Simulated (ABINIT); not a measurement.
# Mo (Im-3m): electron-phonon coupling, part 3 of 5

Aim: phonons of metallic Mo (Im-3m) and how strongly they couple to the electrons.

ABINIT 10.8.3; DFT LDA, scalar-relativistic, plane waves, PseudoDojo norm-conserving pseudopotentials.

So far. Step 3 (Relaxation): The volume changes by -3.2 % in this run and stands -3.2 % from the first cell. Step 4 (Ground state): The cell stands at -0.61 GPa: the relaxation ran with a smoothed and higher cutoff, and the difference is a stress of the finite basis. The relaxed cell has a = 3.113 Å (conventional setting).

## Step 7: Dispersion

anaddb transforms the dynamical matrices to force constants and back along the path; points of the mesh come back as solved, but for the sum rule and, in polar crystals, the LO-TO term at Γ; the rest is interpolation.

File anaddb.abi:

```
ddb_filepath "all_DDB"
output_file "anaddb.abo"
outdata_prefix "anaddb"
ifcflag 1
ngqpt 4 4 4
nqshft 1
q1shft 0.0 0.0 0.0
asr 1
chneut 0
dipdip 0
dipquad 0
quadquad 0
enunit 0
eivec 0
nph1l 62
qph1l 
    0.0 0.0 0.0 1.0
    0.05 -0.05 0.05 1.0
    0.1 -0.1 0.1 1.0
    0.15 -0.15 0.15 1.0
    0.2 -0.2 0.2 1.0
    0.25 -0.25 0.25 1.0
    0.3 -0.3 0.3 1.0
    0.35 -0.35 0.35 1.0
    0.4 -0.4 0.4 1.0
    0.45 -0.45 0.45 1.0
    0.5 -0.5 0.5 1.0
    0.45 -0.45 0.5 1.0
    0.4 -0.4 0.5 1.0
    0.35 -0.35 0.5 1.0
    0.3 -0.3 0.5 1.0
    0.25 -0.25 0.5 1.0
    0.2 -0.2 0.5 1.0
    0.15 -0.15 0.5 1.0
    0.1 -0.1 0.5 1.0
    0.05 -0.05 0.5 1.0
    0.0 0.0 0.5 1.0
    0.0 0.0 0.45 1.0
    0.0 0.0 0.4 1.0
    0.0 0.0 0.35 1.0
    0.0 0.0 0.3 1.0
    0.0 0.0 0.25 1.0
    0.0 0.0 0.2 1.0
    0.0 0.0 0.15 1.0
    0.0 0.0 0.1 1.0
    0.0 0.0 0.05 1.0
    0.0 0.0 0.0 1.0
    0.025 0.025 0.025 1.0
    0.05 0.05 0.05 1.0
    0.075 0.075 0.075 1.0
    0.1 0.1 0.1 1.0
    0.125 0.125 0.125 1.0
    0.15 0.15 0.15 1.0
    0.175 0.175 0.175 1.0
    0.2 0.2 0.2 1.0
    0.225 0.225 0.225 1.0
    0.25 0.25 0.25 1.0
    0.275 0.175 0.275 1.0
    0.3 0.1 0.3 1.0
    0.325 0.025 0.325 1.0
    0.35 -0.05 0.35 1.0
    0.375 -0.125 0.375 1.0
    0.4 -0.2 0.4 1.0
    0.425 -0.275 0.425 1.0
    0.45 -0.35 0.45 1.0
    0.475 -0.425 0.475 1.0
    0.5 -0.5 0.5 1.0
    0.25 0.25 0.25 1.0
    0.225 0.225 0.275 1.0
    0.2 0.2 0.3 1.0
    0.175 0.175 0.325 1.0
    0.15 0.15 0.35 1.0
    0.125 0.125 0.375 1.0
    0.1 0.1 0.4 1.0
    0.075 0.075 0.425 1.0
    0.05 0.05 0.45 1.0
    0.025 0.025 0.475 1.0
    0.0 0.0 0.5 1.0
```

File mrgddb.in:

```
all_DDB
merged
8
dfpt_gammao_DDB
dfpt_qo_DS1_DDB
dfpt_qo_DS2_DDB
dfpt_qo_DS3_DDB
dfpt_qo_DS4_DDB
dfpt_qo_DS5_DDB
dfpt_qo_DS6_DDB
dfpt_qo_DS7_DDB
```

Started as:

```
$ mrgddb < mrgddb.in > mrgddb.log
$ OMP_NUM_THREADS=1 anaddb anaddb.abi > anaddb.log
```

Numbers of over 12 decimals in the logs are rounded to 6 here.

anaddb.abo, the main output file:

```text
[banners, grids, parts of the stress and lines that vanish by symmetry left out]
-outvars_anaddb: echo values of input variables ----------------------

 Flags :
[...]
Phonon wavevector (reduced coordinates) :  0.00000  0.00000  0.00000
 Phonon energies in Hartree :
[...]
Phonon frequencies in cm-1    :
-  0.000000E+00  0.000000E+00  0.000000E+00
[...]
Phonon wavevector (reduced coordinates) :  0.05000 -0.05000  0.05000
 Phonon energies in Hartree :
[...]
Phonon frequencies in cm-1    :
-  3.720631E+01  3.720631E+01  6.738177E+01
[...]
Phonon wavevector (reduced coordinates) :  0.10000 -0.10000  0.10000
 Phonon energies in Hartree :
[...]
Phonon frequencies in cm-1    :
-  7.187478E+01  7.187478E+01  1.289043E+02
[...]
Phonon wavevector (reduced coordinates) :  0.15000 -0.15000  0.15000
 Phonon energies in Hartree :
[...]
Phonon frequencies in cm-1    :
-  1.025430E+02  1.025430E+02  1.806504E+02
  Phonon wavevector (reduced coordinates) :  0.20000 -0.20000  0.20000
 Phonon energies in Hartree :
[...]
Phonon frequencies in cm-1    :
-  1.290472E+02  1.290472E+02  2.208304E+02
  Phonon wavevector (reduced coordinates) :  0.25000 -0.25000  0.25000
 Phonon energies in Hartree :
[...]
Phonon frequencies in cm-1    :
-  1.517340E+02  1.517340E+02  2.481361E+02
  Phonon wavevector (reduced coordinates) :  0.30000 -0.30000  0.30000
 Phonon energies in Hartree :
[...]
Phonon frequencies in cm-1    :
-  1.704975E+02  1.704975E+02  2.603592E+02
  Phonon wavevector (reduced coordinates) :  0.35000 -0.35000  0.35000
 Phonon energies in Hartree :
[...]
Phonon frequencies in cm-1    :
-  1.846907E+02  1.846907E+02  2.555791E+02
  Phonon wavevector (reduced coordinates) :  0.40000 -0.40000  0.40000
 Phonon energies in Hartree :
[...]
Phonon frequencies in cm-1    :
-  1.939228E+02  1.939228E+02  2.359260E+02
  Phonon wavevector (reduced coordinates) :  0.45000 -0.45000  0.45000
 Phonon energies in Hartree :
[...]
Phonon frequencies in cm-1    :
-  1.987089E+02  1.987089E+02  2.116299E+02
  Phonon wavevector (reduced coordinates) :  0.50000 -0.50000  0.50000
 Phonon energies in Hartree :
[...]
Phonon frequencies in cm-1    :
-  2.001194E+02  2.001194E+02  2.001194E+02
  Phonon wavevector (reduced coordinates) :  0.45000 -0.45000  0.50000
 Phonon energies in Hartree :
[...]
Phonon frequencies in cm-1    :
-  1.994444E+02  2.027012E+02  2.030107E+02
  Phonon wavevector (reduced coordinates) :  0.40000 -0.40000  0.50000
 Phonon energies in Hartree :
[...]
Phonon frequencies in cm-1    :
-  1.974512E+02  2.093341E+02  2.110084E+02
  Phonon wavevector (reduced coordinates) :  0.35000 -0.35000  0.50000
 Phonon energies in Hartree :
[...]
Phonon frequencies in cm-1    :
-  1.942128E+02  2.173366E+02  2.224262E+02
[...]
Phonon wavevector (reduced coordinates) :  0.17500  0.17500  0.32500
 Phonon energies in Hartree :
[...]
Phonon frequencies in cm-1    :
-  2.127531E+02  2.142583E+02  2.360329E+02
  Phonon wavevector (reduced coordinates) :  0.15000  0.15000  0.35000
 Phonon energies in Hartree :
[...]
Phonon frequencies in cm-1    :
-  2.067307E+02  2.131216E+02  2.441136E+02
  Phonon wavevector (reduced coordinates) :  0.12500  0.12500  0.37500
 Phonon energies in Hartree :
[...]
Phonon frequencies in cm-1    :
-  1.986449E+02  2.117745E+02  2.527138E+02
  Phonon wavevector (reduced coordinates) :  0.10000  0.10000  0.40000
 Phonon energies in Hartree :
[...]
Phonon frequencies in cm-1    :
-  1.888918E+02  2.101658E+02  2.611097E+02
  Phonon wavevector (reduced coordinates) :  0.07500  0.07500  0.42500
 Phonon energies in Hartree :
[...]
Phonon frequencies in cm-1    :
-  1.784370E+02  2.084370E+02  2.685616E+02
  Phonon wavevector (reduced coordinates) :  0.05000  0.05000  0.45000
 Phonon energies in Hartree :
[...]
Phonon frequencies in cm-1    :
-  1.688234E+02  2.068622E+02  2.744079E+02
  Phonon wavevector (reduced coordinates) :  0.02500  0.02500  0.47500
 Phonon energies in Hartree :
[...]
Phonon frequencies in cm-1    :
-  1.619331E+02  2.057529E+02  2.781329E+02
  Phonon wavevector (reduced coordinates) :  0.00000  0.00000  0.50000
 Phonon energies in Hartree :
[...]
Phonon frequencies in cm-1    :
-  1.594129E+02  2.053526E+02  2.794116E+02
-
```

The job ended after 0.74 s (1 thread of Intel Xeon 6975P-C (Granite Rapids), shared host).

This step gave:

| Quantity | Value |
| --- | --- |
| lowest frequency on the path | 0 cm⁻¹ |

Anaddb. Phonon branches along the path, in cm⁻¹:

| point | branch 1 | branch 2 | branch 3 |
| --- | --- | --- | --- |
| Γ | 0 | 0 | 0 |
| H | 200 | 200 | 200 |
| N | 159 | 205 | 279 |
| Γ | 0 | 0 | 0 |
| P | 220 | 220 | 220 |
| H | 200 | 200 | 200 |
| jump to P | 220 | 220 | 220 |
| N | 159 | 205 | 279 |

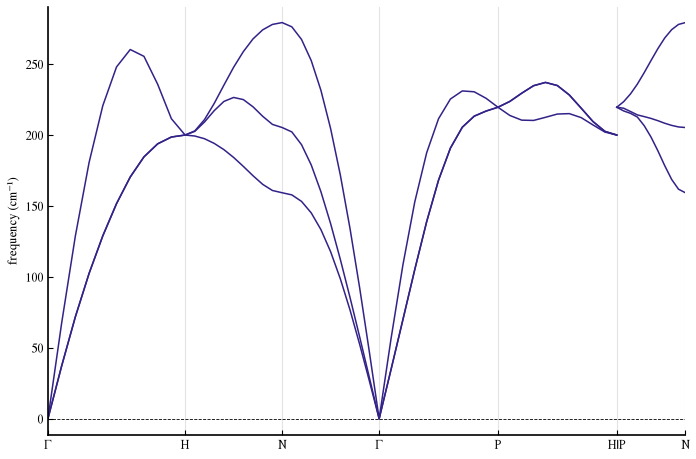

Phonon branches along the path.

All branches are real along the path.

## Step 8: Density of states

Sums over the zone need many more wavevectors than were solved, so the interpolation is sampled on a dense mesh.

File anaddb.abi:

```
ddb_filepath "all_DDB"
output_file "anaddb.abo"
outdata_prefix "anaddb"
ifcflag 1
ngqpt 4 4 4
nqshft 1
q1shft 0.0 0.0 0.0
asr 1
chneut 0
dipdip 0
dipquad 0
quadquad 0
prtdos 2
ng2qpt 20 20 20
dosdeltae 4.5563e-06
ntemper 11
temperinc 100.0
tempermin 0.0
```

Started as:

```
$ OMP_NUM_THREADS=1 anaddb anaddb.abi > anaddb.log
```

anaddb.abo, the main output file:

```text
[banners, grids, parts of the stress and lines that vanish by symmetry left out]
-outvars_anaddb: echo values of input variables ----------------------

 Flags :
     ifcflag         1
 Miscellaneous information :
         asr         1
      chneut         0
 Interatomic Force Constants Inputs :
      dipdip         0
     dipquad         0
    quadquad         0
      ifcana         0
      ifcout         0
 Description of grid 1 :
        brav         1
       ngqpt         4         4         4
      nqshft         1
      q1shft
                     0.00000000E+00  0.00000000E+00  0.00000000E+00
 Phonon DOS information :
   dosdeltae  4.55630000E-06
    dossmear  4.55633525E-06
 Description of grid 2 (Fourier interp. or BZ sampling):
      ng2qpt        20        20        20
      ngrids         4
      q2shft         0.00000000E+00  0.00000000E+00  0.00000000E+00

================================================================================

 read the DDB information and perform some checks

  ==== Info on the Cryst% object ====
 Real(R)+Recip(G) space primitive vectors, cartesian coordinates (Bohr,Bohr^-1):
 R(1)= -2.9412433  2.9412433  2.9412433  G(1)=  0.0000000  0.1699961  0.1699961
 R(2)=  2.9412433 -2.9412433  2.9412433  G(2)=  0.1699961  0.0000000  0.1699961
 R(3)=  2.9412433  2.9412433 -2.9412433  G(3)=  0.1699961  0.1699961  0.0000000
 Unit cell volume ucvol=  1.0177775E+02 bohr^3
 Angles (23,13,12)=  1.09471221E+02  1.09471221E+02  1.09471221E+02 degrees
 Time-reversal symmetry is present
 Reduced atomic positions [iatom, xred, symbol]:
    1)    0.0000000  0.0000000  0.0000000  Mo

 DDB file with 8 blocks has been read.

================================================================================

 Calculation of the interatomic forces

       Homogeneous q point set in the B.Z.
 Grid q points  :       64
  1)   0.00000000E+00  0.00000000E+00  0.00000000E+00
  2)   2.50000000E-01  0.00000000E+00  0.00000000E+00
  3)   5.00000000E-01  0.00000000E+00  0.00000000E+00
  4)  -2.50000000E-01  0.00000000E+00  0.00000000E+00
  5)   0.00000000E+00  2.50000000E-01  0.00000000E+00
  6)   2.50000000E-01  2.50000000E-01  0.00000000E+00
  7)   5.00000000E-01  2.50000000E-01  0.00000000E+00
  8)  -2.50000000E-01  2.50000000E-01  0.00000000E+00
  9)   0.00000000E+00  5.00000000E-01  0.00000000E+00
 10)   2.50000000E-01  5.00000000E-01  0.00000000E+00
 11)   5.00000000E-01  5.00000000E-01  0.00000000E+00
 12)  -2.50000000E-01  5.00000000E-01  0.00000000E+00
 13)   0.00000000E+00 -2.50000000E-01  0.00000000E+00
 14)   2.50000000E-01 -2.50000000E-01  0.00000000E+00
[...]
58)   2.50000000E-01  5.00000000E-01 -2.50000000E-01
 59)   5.00000000E-01  5.00000000E-01 -2.50000000E-01
 60)  -2.50000000E-01  5.00000000E-01 -2.50000000E-01
 61)   0.00000000E+00 -2.50000000E-01 -2.50000000E-01
 62)   2.50000000E-01 -2.50000000E-01 -2.50000000E-01
 63)   5.00000000E-01 -2.50000000E-01 -2.50000000E-01
 64)  -2.50000000E-01 -2.50000000E-01 -2.50000000E-01

 The interatomic forces have been obtained

================================================================================

 Calculation of phonon density of states

 Average speed of sound partial sums:     0.1910741628E-02 (at units)
-                                   =           4.1801 [km/s]

 Debye frequency from partial sums:     0.1595149336E-02 (Ha)
-                                 =     0.1049557843E+02 (THz)
-Debye temperature from partial sums:     0.5037083210E+03 (K)

 Average speed of sound:     0.2026259397E-02 (at units)
-                      =           4.4328 [km/s]

 Debye frequency from DOS:     0.1691587331E-02 (Ha)
-                        =     0.1113010996E+02 (THz)
-Debye temperature from DOS:     0.5341610315E+03 (K)

-
```

Elapsed: 0.84 s, on 1 thread.

This step gave:

```
share of modes beyond 3i cm⁻¹ on the dense interpolated mesh : 0
zero-point energy per atom                                   : 37.03 meV
heat capacity at 300 K                                       : 23.06 J/(mol atoms K)
vibrational entropy at 300 K                                 : 27.83 J/(mol atoms K)
```

The phonon density of states has structure finer than the step of the table below, so its rows give means over 25 cm⁻¹, whole bins alone (the curve runs from -30 to 308 cm⁻¹). Peaks (cm⁻¹: height): 210.0: 0.0374, 258.0: 0.0328.

Tetrahedra. Phonon density of states against wavenumber; means over each step:

| wavenumber (cm⁻¹) | phonon density of states (1/cm⁻¹/cell) |
| --- | --- |
| 0 | 2.8e-6 |
| 25 | 1.1e-4 |
| 50 | 5.8e-4 |
| 75 | 0.00145 |
| 100 | 0.00290 |
| 125 | 0.00545 |
| 150 | 0.0112 |
| 175 | 0.0207 |
| 200 | 0.0308 |
| 225 | 0.0189 |
| 250 | 0.0228 |
| 275 | 0.00500 |

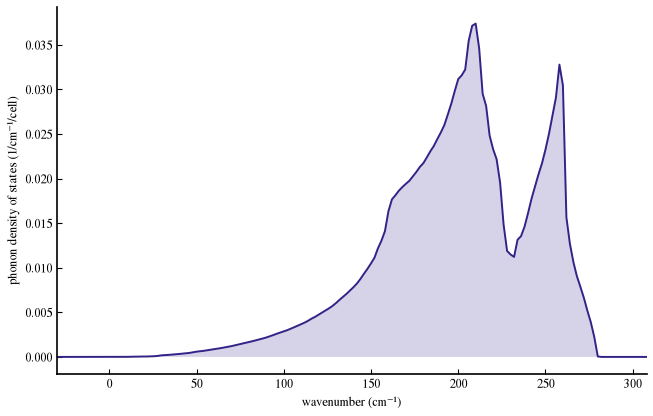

Phonon density of states, plotted against wavenumber.

Harmonic thermodynamic functions per atom, summed over the density of states scaled to three modes an atom; melting is ignored. Thermodynamic functions:

| T (K) | F_vib (meV/atom) | S (J/mol-atom/K) | C_V (J/mol-atom/K) |
| --- | --- | --- | --- |
| 0 | 37.03 | 0 | 0 |
| 50 | 36.91 | 1.074 | 3.529 |
| 100 | 35.03 | 6.668 | 13.23 |
| 200 | 21.54 | 18.85 | 20.97 |
| 300 | -2.89 | 27.83 | 23.06 |
| 400 | -35.38 | 34.59 | 23.86 |
| 500 | -74.11 | 39.95 | 24.24 |
| 600 | -117.9 | 44.4 | 24.45 |
| 700 | -165.9 | 48.17 | 24.58 |
| 800 | -217.6 | 51.46 | 24.67 |
| 900 | -272.4 | 54.37 | 24.72 |
| 1000 | -330.2 | 56.98 | 24.77 |

At 300 K the heat capacity has reached 92 % of the Dulong-Petit value.

## Step 9: Levels on a dense mesh

The coupling is a sum over pairs of states at the Fermi level and needs a much denser mesh than the density does.

File nscf.abi:

```
# bands on a dense mesh
iscf -2
getden_filepath "gso_DEN"
tolwfr 1.0d-16
nbdbuf 2
prtwf 1

# basis, mesh and filling
ecut 36.0
ngkpt 24 24 24
nshiftk 1
shiftk 0.0 0.0 0.0
istwfk *1
occopt 7
tsmear 0.01
nband 13
nstep 100
diemac 1000000.0
prtebands 0
prtgsr 0

# cell and atoms
acell 5.094382828 5.094382828 5.094382828
rprim 
    -0.5773502692 0.5773502692 0.5773502692
    0.5773502692 -0.5773502692 0.5773502692
    0.5773502692 0.5773502692 -0.5773502692
ntypat 1
znucl 42
natom 1
typat 1
xred 
    0.0 0.0 0.0
pp_dirpath "./pseudo"
pseudos "Mo.upf"
```

Started as:

```
$ OMP_NUM_THREADS=1 mpirun -n 8 abinit nscf.abi > nscf.log
```

nscf.abo, the main output file:

```text
[banners, grids, parts of the stress and lines that vanish by symmetry left out]
- input  file    -> nscf.abi
- output file    -> nscf.abo
- root for input  files -> nscfi
[...]
Symmetries : space group Im -3 m (#229); Bravais cI (body-center cubic)
[...]
mpw =        1088          nfft =       27000          nkpt =         413
[...]
== DATASET  1 ==================================================================
[...]
cutoff_energies: {ecut:  36.0, pawecutdg:  -1.0, }
[...]
-outvars: echo values of variables after computation
            acell      5.0943828280E+00  5.0943828280E+00  5.0943828280E+00 Bohr
================================================================================
```

Elapsed: 14 s, on 8 MPI ranks.

[end of part 3 of 5]

[Host names and launcher messages were left out of these logs when they were recorded.]

[Logs are printed without paths, hosts, clocks, repeated set-up lines and the standing remarks that a program may print on its own settings, such as how far it seeks lower states.]

[Hosts, paths, dates, database ids (printed as entryN), source tags and the programs' standing remarks are cut or masked in the printed files.]
